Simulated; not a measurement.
## A hole started on a pair of Br atoms pulled together in LaBr3 (P6_3/m)

Question: is an added hole in LaBr3 (P6_3/m) a free carrier or a small polaron? The trial puts it on a pair of Br atoms pulled together. The model is a cell of 128 host atoms; several levels of theory are compared, with their cost.

Method: plane-wave PAW DFT, PBE0 form with 0.216 exact exchange; relaxation of all atoms of a supercell at fixed charge in a uniform background.

In doubt: the hybrid run may have settled on a false gap or state (step 2), so the values of those runs are not to be relied on; a hybrid run on one k-point (step 2), which bears on gaps, levels and energies.

## Step 1: The structure

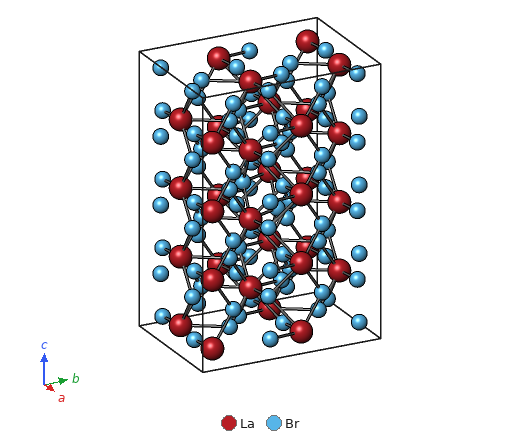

The cell as given, slightly off an axis (lanthanum red, bromine blue). Bonds to atoms that aren't drawn are left out.

The cell holds 128 atoms: 32 La and 96 Br. Its edges and angles: a = 15.882 Å, b = 15.882 Å, c = 17.757 Å, α = 90.0°, β = 90.0°, γ = 120.0°. It derives from LaBr3 (space group P6_3/m). Nearest the centre at fractional (0.750, 0.750, 0.500): Br107 at 1.41 Å, Br117 at 1.41 Å, La105 at 2.55 Å, La114 at 2.55 Å, Br116 at 3.14 Å, Br110 at 3.14 Å, Br115 at 3.60 Å, Br109 at 3.60 Å. The cell carries charge +1.

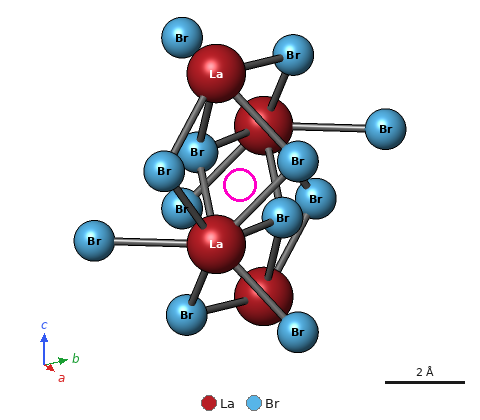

The atoms within 5 Å of the centre. A ring marks the centre wherever it is empty.

Known beforehand: the electronic dielectric constant, (4.49, 4.49, 4.95), and the static one, (8.78, 8.78, 11.40), computed on the host (DFPT, PBEsol).

The cell's shortest repeat is 15.9 Å.

The centre named in tables marks the trial (a pair of Br atoms pulled together), and distances without another origin count from it. The distances above are those of the displaced start.

## Step 2: Relaxation with the hole, PBE0 (α = 0.216)

A share of exact exchange removes much of the self-interaction that would spread the carrier over the cell. Its share α is set to 1/ε∞ of the host. A carrier doesn't trap itself from the perfect lattice, where equivalent sites compete, so the atoms around the trial site start displaced and the spin starts there. The total moment is locked to that of one carrier.

qp1_M1_trap.hrelax/input.yaml

```yaml
crystal:
  lattice:
    - [15.88199238, 6.0e-08, 0.0]
    - [-7.94099624, 13.75420883, 0.0]
    - [0.0, 0.0, 17.7569234]
  atoms:
    - { symbol: La, position: [0.333333, 0.166667, 0.1875] }
    - { symbol: La, position: [0.166667, 0.333333, 0.0625] }
[... 8 atom lines left out ...]
    - { symbol: Br, position: [0.306913, 0.350004, 0.4375] }
[... 2 atom lines left out ...]
    - { symbol: Br, position: [0.043091, 0.193087, 0.4375] }
[... 5 atom lines left out ...]
    - { symbol: Br, position: [0.456909, 0.306913, 0.5625] }
    - { symbol: Br, position: [0.193087, 0.149996, 0.5625] }
[... 19 atom lines left out ...]
    - { symbol: La, position: [0.333333, 0.666667, 0.4375] }
[... 2 atom lines left out ...]
    - { symbol: Br, position: [0.456909, 0.806913, 0.3125] }
[... 1 atom line left out ...]
    - { symbol: Br, position: [0.043091, 0.693087, 0.4375] }
    - { symbol: Br, position: [0.149996, 0.956909, 0.4375] }
    - { symbol: Br, position: [0.350004, 0.543091, 0.3125] }
[... 1 atom line left out ...]
    - { symbol: La, position: [0.166667, 0.833333, 0.5625] }
[... 1 atom line left out ...]
    - { symbol: Br, position: [0.456909, 0.806913, 0.5625] }
[... 1 atom line left out ...]
    - { symbol: Br, position: [0.043091, 0.693087, 0.6875] }
    - { symbol: Br, position: [0.149996, 0.956909, 0.6875] }
    - { symbol: Br, position: [0.350004, 0.543091, 0.5625] }
[... 14 atom lines left out ...]
    - { symbol: Br, position: [0.649996, 0.456909, 0.1875] }
[... 1 atom line left out ...]
    - { symbol: La, position: [0.833333, 0.166667, 0.4375] }
[... 5 atom lines left out ...]
    - { symbol: Br, position: [0.649996, 0.456909, 0.4375] }
    - { symbol: Br, position: [0.850004, 0.043091, 0.3125] }
    - { symbol: La, position: [0.833333, 0.166667, 0.6875] }
    - { symbol: La, position: [0.666667, 0.333333, 0.5625] }
[... 4 atom lines left out ...]
    - { symbol: Br, position: [0.649996, 0.456909, 0.6875] }
    - { symbol: Br, position: [0.850004, 0.043091, 0.5625] }
[... 7 atom lines left out ...]
    - { symbol: Br, position: [0.850004, 0.043091, 0.8125] }
    - { symbol: La, position: [0.833333, 0.666667, 0.1875] }
[... 1 atom line left out ...]
    - { symbol: Br, position: [0.806913, 0.850004, 0.1875] }
[... 2 atom lines left out ...]
    - { symbol: Br, position: [0.543091, 0.693087, 0.1875] }
[... 2 atom lines left out ...]
    - { symbol: La, position: [0.833333, 0.666667, 0.4375] }
    - { symbol: La, position: [0.666667, 0.833333, 0.3125] }
    - { symbol: Br, position: [0.795485, 0.829792, 0.450171], spin: 0.5 }
    - { symbol: Br, position: [0.956909, 0.806913, 0.3125] }
    - { symbol: Br, position: [0.693087, 0.649996, 0.3125] }
    - { symbol: Br, position: [0.543091, 0.693087, 0.4375] }
    - { symbol: Br, position: [0.649996, 0.956909, 0.4375] }
    - { symbol: Br, position: [0.850004, 0.543091, 0.3125] }
    - { symbol: La, position: [0.833333, 0.666667, 0.6875] }
    - { symbol: La, position: [0.666667, 0.833333, 0.5625] }
    - { symbol: Br, position: [0.806913, 0.850004, 0.6875] }
    - { symbol: Br, position: [0.956909, 0.806913, 0.5625] }
    - { symbol: Br, position: [0.704515, 0.670208, 0.549829], spin: 0.5 }
    - { symbol: Br, position: [0.543091, 0.693087, 0.6875] }
    - { symbol: Br, position: [0.649996, 0.956909, 0.6875] }
    - { symbol: Br, position: [0.850004, 0.543091, 0.5625] }
[... 1 atom line left out ...]
    - { symbol: La, position: [0.666667, 0.833333, 0.8125] }
[... 1 atom line left out ...]
    - { symbol: Br, position: [0.956909, 0.806913, 0.8125] }
    - { symbol: Br, position: [0.693087, 0.649996, 0.8125] }
[... 2 atom lines left out ...]
    - { symbol: Br, position: [0.850004, 0.543091, 0.8125] }
  host:
    repeats: [2, 2, 4]
    atoms:
      - { symbol: La, position: [0.666667, 0.333333, 0.75] }
      - { symbol: La, position: [0.333333, 0.666667, 0.25] }
      # ... 6 more atoms of the perfect host
total_charge: 1
basis:
  ecutwfc: 420
  xc_grid: 2
hamiltonian:
  xc: { preset: pbe0, exx: 0.216 }
kpoints:
  mp_grid: { grid: [1, 1, 1] }
magnetization:
  spin_polarized: true
  initial_magnetization: 1
  spin_locking: { lock_magnetization: hard }
scf:
  occupations: { method: fixed }
  max_iter: 80
output:
  forces: true
  charged_corrections:
    epsilon: [4.49, 4.49, 4.95]
    static_epsilon: [8.78, 8.78, 11.4]
    defect_position: [0.75, 0.75, 0.5]
relax:
  f_tol: 0.03
  max_steps: 45
  random_displacement: { amplitude: 0.02, seed: 3010 }
checkpoint:
  write: "../qp1_M1_trap.hrelax.run"
  compress: false
  write_wavefunctions: true
  write_every: 100000
```

Started as:

```bash
$ dft run input.yaml --threads 32 --pin off --max-ram 131891MiB --backend cuda --events-out ev --progress --plain --runs-dir out
```

Numbers of over 12 decimals in the logs are rounded to 6 here.

Output:

```text
[... repeated set-up lines and file paths are left out, and long positions are rounded to six places ...]
Engine: dft, aarch64-unknown-linux-gnu
Pseudopotentials: kind: paw
Pseudopotential: La, paw, valence charge 11, recommended cutoff 420 eV (normal), La.paw
Pseudopotential: Br, paw, valence charge 7, recommended cutoff 420 eV (normal), Br.paw
Functional definition: unnamed
  parameter a_1 = 0.216
  exchange = (1 - a_1)*pbe_x + a_1*exact_x
  correlation = pbe_c
davidson cushion auto → on  (no smearing: the cushion is to keep the highest requested band from converging to the state above it; pin scf.eigensolver.cushion to override)
[...]
Crystal: 128 atoms, lattice volume = 3878.898 Å³
Basis set: ecut = 420 eV, 75725 PW (Γ), exchange–correlation on 216×216×240 points (8 copies of the dense FFT grid, shifted against one another)
Bands: 640, of which v1, the nominal top of the filled ones, is band 512 counted from 1 (511 counted from 0)
Symmetry: 1 space group operations
k-points: 1
Non-local potential: La, projectors of the file, l = 0: 3, l = 1: 2, l = 2: 2, l = 3: 3
Non-local potential: Br, projectors of the file, l = 0: 2, l = 1: 2, l = 2: 2
PAW form: soft (Blöchl's): semilocal exchange-correlation on the pseudo side does not see the compensation charge
PAW frozen core: La, regenerated for the run's functional, and the local potential with it (the file was generated under x = pbe(κ = 0.804, μ = 0.219515), c = pbe(β = 0.066725))
PAW frozen core: Br, regenerated for the run's functional, and the local potential with it (the file was generated under x = pbe(κ = 0.804, μ = 0.219515), c = pbe(β = 0.066725))
PAW one-centre angular grid: La, 590 points (default); XC on 64 Gauss nodes
PAW one-centre angular grid: Br, 110 points (default); XC on 64 Gauss nodes
Initial density: superposition of atomic densities (chi_scale 0.1, normalization cell, long waves kept (reshape's long-wave potential 0.06 eV rms))
Starting moments: Σ|m| = 1 μB on 2 of 128 sites
Initial wavefunctions: pseudopotential atomic-orbital guess
[...]
Functional: x = pbe(κ = 0.804, μ = 0.219515), c = pbe(β = 0.066725), warm-up for x = 0.784 pbe(κ = 0.804, μ = 0.219515) + 0.216 exact, c = pbe(β = 0.066725)
SCF iter   1: F=—  HF=-467553.976851 eV  |Δ(HF+E_count)|=         —  Δρ=7.74e-2 (↑7.74e-2 ↓7.59e-2)  dr2=2.09e3  dr2_m=1.30e-1  M=1.000 μB ∫|m|=1.408 μB  Hψ=3949
preconditioner: auto → none  [insulator: Δε(μ)=0.001 eV  Ē_g=7.327 eV  n_scr=708 (ndim 8)  ℏωp=18.5 eV  f_vac=0.054]
SCF iter   2: F=—  HF=-467660.261378 eV  |Δ(HF+E_count)|=    1.06e2  Δρ=3.76e-2 (↑3.76e-2 ↓3.73e-2)  dr2=4.84e2  dr2_m=1.19e-1  M=1.000 μB ∫|m|=1.116 μB  Hψ=4701
[...]
SCF iter  25: F=-467448.855051 eV  HF=-467448.855051 eV  |Δ(HF+E_count)|=   1.34e-8  Δρ=6.67e-7 (↑3.13e-7 ↓6.67e-7)  dr2=6.31e-8  dr2_m=5.74e-9  M=1.000 μB ∫|m|=1.123 μB  Hψ=2846
SCF 1 converged in 25 iterations: F = -467448.855051 eV  dr2 = 6.31e-8
  greatest PAW one-centre occupation: 0.972 electrons in one spin orbital (limit 2), on the La atom at site 80 (counted from 0), in its partial waves of l = 0
the semilocal start has a gap of 0.011 eV: under exact exchange another state, often on complex orbitals, can lie lower than the one that it leads to. A single point with scf.lower_state_search: full and scf.eigensolver.gamma_real: false can look for it
[...]
Starting moments: Σ|m| = 1 μB on 2 of 128 sites; this step starts from the density that it was given
[...]
Exchange kernel: α = 0.2160, full range, Wigner–Seitz truncation, v(0) = 8471.8737 eV·Å³, q-mesh 1×1×1, nearest image of the exchange supercell L = 15.88 Å, pair-density grid 72×72×75, without the augmentation charges, whose exchange is taken in its separable [...]
Frozen-core exchange: fock
[...]
eigensolver tolerance schedule calibrated: the retry pair's looser diagonalisation under-reported the residual by θ = 0.55 (0.19/decade); [...]
[...]
hybrid outer 1: dexx = +8.603e-1 eV, tail = 1.71e-3 eV
[...]
hybrid outer 2: dexx = +1.021e-3 eV, tail = 2.44e-6 eV, Δε = 1.95e-2 eV (about 1.51e-3 eV left of the loop's levels), ΔF = 1.91e-2 eV/Å (tail 2.83e-3)
[...]
hybrid outer 3: dexx = +1.460e-5 eV, tail = 1.85e-7 eV, Δε = 1.63e-3 eV (about 4.24e-4 eV left of the loop's levels), ΔF = 1.36e-3 eV/Å (tail 7.59e-4)
[...]
hybrid outer 1: dexx = +1.007e1 eV, tail = 2.42e0 eV
[...]
SCF 7 converged in 5 iterations: F = -467705.626688 eV  dr2 = 1.16e-5
[...]
relax step   2: F+E_penalty+E_count = -467705.62668845 eV  Δ(F+E_penalty+E_count) = -8.169e-1 eV  max|allowed force component| = 3.519e-1 eV/Å  Δτ_max = 0.1949 Å  (11 SCF iters, dr2 threshold 1.00e-4 eV, accepted)
[... the SCF cycles and remarks between the steps are left out from here to the last step ...]
relax step   4: F+E_penalty+E_count = -467705.74442657 eV  Δ(F+E_penalty+E_count) = -1.177e-1 eV  max|allowed force component| = 6.240e-2 eV/Å  Δτ_max = 0.0972 Å  (16 SCF iters, accepted)
[...]
hybrid outer 2: dexx = +9.449e-4 eV, tail = 9.87e-6 eV, Δε = 2.40e-2 eV (about 2.57e-4 eV left of the loop's levels), ΔF = 4.35e-1 eV/Å (tail 3.11e-2)
[...]
hybrid outer 3: dexx = +8.729e-8 eV, tail = 3.42e-8 eV, Δε = 1.99e-4 eV (about 5.18e-5 eV left of the loop's levels), ΔF = 1.01e-3 eV/Å (tail 2.54e-3)
[...]
hybrid outer 1: dexx = +1.147e-1 eV, tail = 2.41e-4 eV
[...]
SCF iter   3: F=—  HF=-467705.752723 eV  |Δ(HF+E_count)|=   2.96e-7  Δρ=1.91e-6 (↑1.44e-6 ↓1.91e-6)  dr2=6.16e-7  dr2_m=4.67e-8  M=1.000 μB ∫|m|=1.147 μB  Hψ=4857
SCF iter   4: F=—  HF=-467705.752722 eV  |Δ(HF+E_count)|=   1.13e-7  Δρ=1.14e-6 (↑8.22e-7 ↓1.14e-6)  dr2=6.14e-8  dr2_m=2.03e-8  M=1.000 μB ∫|m|=1.147 μB  Hψ=3923
SCF iter   5: F=-467705.752722 eV  HF=-467705.752722 eV  |Δ(HF+E_count)|=   1.53e-8  Δρ=4.79e-7 (↑3.51e-7 ↓4.79e-7)  dr2=1.06e-8  dr2_m=4.83e-9  M=1.000 μB ∫|m|=1.147 μB sched 5.61e-12)  Hψ=4942
SCF 18 converged in 5 iterations: F = -467705.752722 eV  dr2 = 1.06e-8
[...]
hybrid outer 2: dexx = +2.558e-6 eV, tail = 4.21e-8 eV, Δε = 1.55e-3 eV (about 4.04e-5 eV left of the loop's levels), ΔF = 1.65e-2 eV/Å (tail 3.23e-3)
[...]
relax step   6: F+E_penalty+E_count = -467705.75272274 eV  Δ(F+E_penalty+E_count) = -1.740e-3 eV  max|allowed force component| = 2.217e-2 eV/Å  Δτ_max = 0.0161 Å  (11 SCF iters, accepted)
hybrid SCF converged: 2 outer / 11 inner (+0 warm-up), last move |dexx| = 2.56e-6 eV, tail = 4.21e-8 eV
Magnetization: 1.0000 μB (512.0000 up, 511.0000 down)
Absolute magnetization: 1.1308 μB (∫|ρ↑−ρ↓|, with the PAW one-centre terms)
Spin contamination: 0.0040 ħ² per cell (⟨S²⟩ above its minimum at these occupations)
Per-site moments (μB) at R_I (Å): [(4.360057383682529e-6, 1.265559), (3.533276211130129e-5, 1.266096), (5.473701089147894e-5, 1.262904), [... 6 left out ...]
Free energy (F): -467705.752723 eV
Harris-Foulkes:  -467705.752723 eV  (|F-HF|=2.04e-9)
Internal energy: -467705.752723 eV  (E = F + TS)
E sigma→0 (E₀):  -467705.752723 eV
Fermi energy:    3.923881 (↑ 3.922455, ↓ 3.923881) eV
--- Per-component energies (eV) ---
  E_band       = -5032.872082
  E_kinetic    = 18911.796901
  E_local      = -37092.249389  (includes V_loc(G=0)·N_el)
  E_nonlocal   = 9756.767837
  E_hartree    = 11372.414176
  E_xc         = -23850.571079
  E_vxc        = -11831.616819  (∫ρ·V_xc dr)
  E_exx        = -2072.836370  (= α·E_x^exact, valence–valence)
  E_paw        = -393188.683837  (= ΣΔE_a)
  E_vpaw       = -3376.726994  (= ΣTr[D̂ρ^β])
  E_aug_tail   = -0.000020  (compensation charges beyond the density's cutoff)
  E_ewald      = -51508.914290
  E_core_change = -33.476653  (= ΣΔE_core)
  E_smearing   = -0.000000  (= −TS)
  E_closure    = 0.000001  (closes the sum)
  E_deformation_potential = 12.551653  (in the stress; not in F)
  Σ components = -467705.752723   (vs F -467705.752723, Δ=0.00e0)
--- Forces (eV/Å), atoms counted from 1 ---
  atom   1  La     0.00103568     0.00328726     0.00400533
  atom   2  La    -0.00119037    -0.00146433    -0.00086912
  [... 4 atoms left out ...]
  [... 122 more lines of this table ...]
  max |Σ_I F_I| component: 2.18e-5 eV/Å
--- Charged-cell corrections in eV (Makov–Payne, q = +1.000 e, ε = [8.780, 8.780, 11.400]) ---
  F (periodic)     = -467705.752723  (uncorrected; the corrections below are reported, never added to it)
  E_corr1          = +0.136716  (monopole, q²α_M/2ε̄L, of the cell on which ε is isotropic)
  F Makov-Payne    = -467705.616006  (F + E_corr1; no measured alignment; for a localised charge, not one spread in a band: unchecked)
  no potential alignment in this run, which stands beside a crystal: run the host's input off dft write-host-input, and read the two finished runs by dft place-levels (neither reads a slab, a wire or a sheet, whose cell leaves a vacuum)
--- Band table (eV) ---
  k-point 0 ↑: bands = ["-29.6974", "-29.6971", "-29.6573", "-29.6569", "-29.6115", "-29.6106", "-29.5811", "-29.5807", "-29.5738", [... rest cut ...]
  k-point 0 ↓: bands = ["-29.6983", "-29.6980", "-29.6583", "-29.6578", "-29.6105", "-29.6096", "-29.5811", "-29.5807", "-29.5740", [... rest cut ...]
  guard bands above this table: 59 of the run's 640 bands. The solve was not asked for them (output.publish_guard_bands: true or output.eigenvalues: true publishes all)
--- Relaxed structure (6 steps of the walk, 5 accepted, 0 SCFs on fresh bases) ---
  F+E_penalty+E_count = -467705.75272274 eV   max|allowed force component| = 2.217e-2 eV/Å
  atoms:
    - { symbol: La, position: [0.333693, 0.167235, 0.187307] }
    - { symbol: La, position: [0.165849, 0.331726, 0.062718] }
    [... 4 atoms left out ...]
  [... 122 more lines of this table ...]
```

Wall time 3 min (1 × NVIDIA GB200 with 32 threads of Arm Neoverse V2, shared host); peak memory 5.9 GiB; 8.9 min of CPU time.

Relaxation path:

```
step  energy less that of the first step (eV)  largest force component (eV/Å)
   1                                   0.0000                          1.5299
   2                                  -0.8169                          0.3519
   3                                  -0.7625                          0.3594
   4                                  -0.9346                          0.0624
   5                                  -0.9412                          0.0389
   6                                  -0.9429                          0.0222
```

Relaxation step 3 was tried and not accepted.

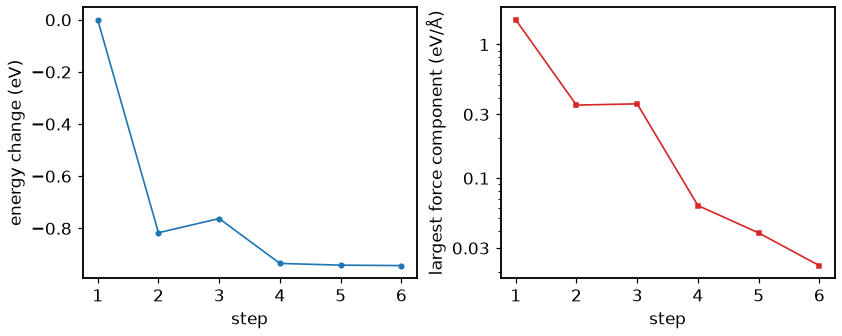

Energy and largest force along the relaxation.

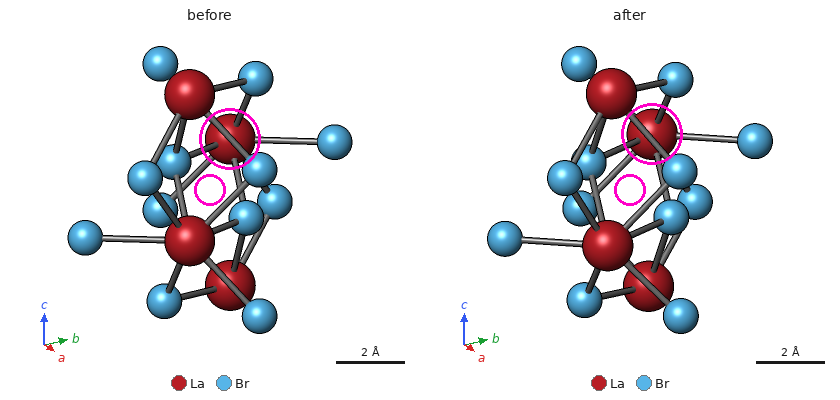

Before and after: the atoms that start within 5 Å of the centre. La114, which moves most, is ringed if it is among them. A ring with no atom in it marks the empty centre.

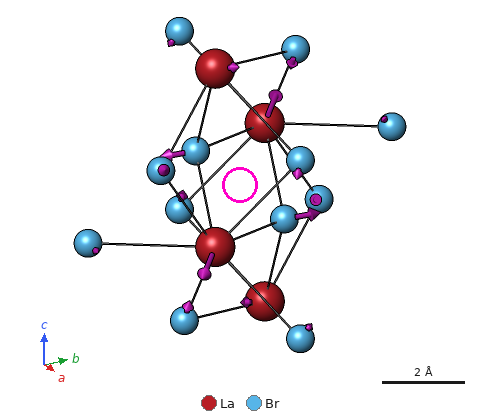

Displacements in the relaxation from the typed sites near the centre, exaggerated; the longest in the cell stands for 0.28 Å. A ring marks the centre wherever it is empty.

The atoms that moved most (Å, from the sites as typed, ahead of the random displacement):

```
 atom      dx      dy      dz  length
La114  -0.236   0.117   0.083   0.276
La105   0.236  -0.117  -0.082   0.276
 Br80   0.076  -0.136   0.130   0.203
 Br87  -0.076   0.134  -0.128   0.200
Br119  -0.113   0.045   0.087   0.149
Br112   0.113  -0.044  -0.087   0.149
Br107  -0.014   0.146   0.015   0.147
Br117   0.015  -0.146  -0.014   0.147
```

The moves above count from the input, in which the atoms at the trial site were already displaced.

Neighbours of the ideal centre at the end:

```
 atom  distance (Å)
Br117         1.519
Br107         1.519
La114         2.819
La105         2.820
Br110         3.165
Br116         3.167
Br109         3.537
Br115         3.538
```

Largest moments: 0.37 μB on Br107, 0.37 μB on Br117 and 0.04 μB on Br80. The sizes of the moments in the atoms' spheres add to about 0.9 μB, shared by 3.0 atoms in effect, 81 % of it within 3.2 Å of the largest: the carrier is localised at or next to the trial site.

## Step 3: The states that it is compared with

Its energy has a meaning only beside the cell without the carrier and the carrier left in the undistorted cell, under the same functional.

Times on 1 × NVIDIA GB200 with 32 threads of Arm Neoverse V2, shared host:

```
charge                     start                          kind  largest moment on one atom (μB)  time
     0               ideal sites                    relaxation                                -  49 s
    +1  the relaxed neutral cell  single point, state in doubt                             0.01  83 s
```

Distances from Br107, which holds the largest moment, without and with the hole:

```
 atom  without (Å)  with (Å)  change (Å)
Br117         3.57      3.04       -0.53
La114         3.07      3.09        0.02
La106         3.07      3.25        0.18
La105         3.15      3.32        0.17
Br116         3.55      3.44       -0.11
 Br88         3.55      3.52       -0.03
Br109         3.57      3.54       -0.03
 Br80         3.55      3.61        0.06
Br108         3.55      3.69        0.14
Br110         3.67      3.58       -0.09
```

The hole binds Br107 and Br117 into a pair, 3.57 Å apart without it and 3.04 Å with it.

(Part 1 of 2 ends here.)

[Logs are printed without paths, hosts, clocks, repeated set-up lines and the standing remarks that a program may print on its own settings, such as how far it seeks lower states.]

[Hosts, paths, dates, database ids (printed as entryN), source tags and the programs' standing remarks are cut or masked in the printed files.]

[For some hosts the program warned that the k-mesh of the response run may be too coarse for force constants and the static dielectric constant; such warnings are not shown here.]
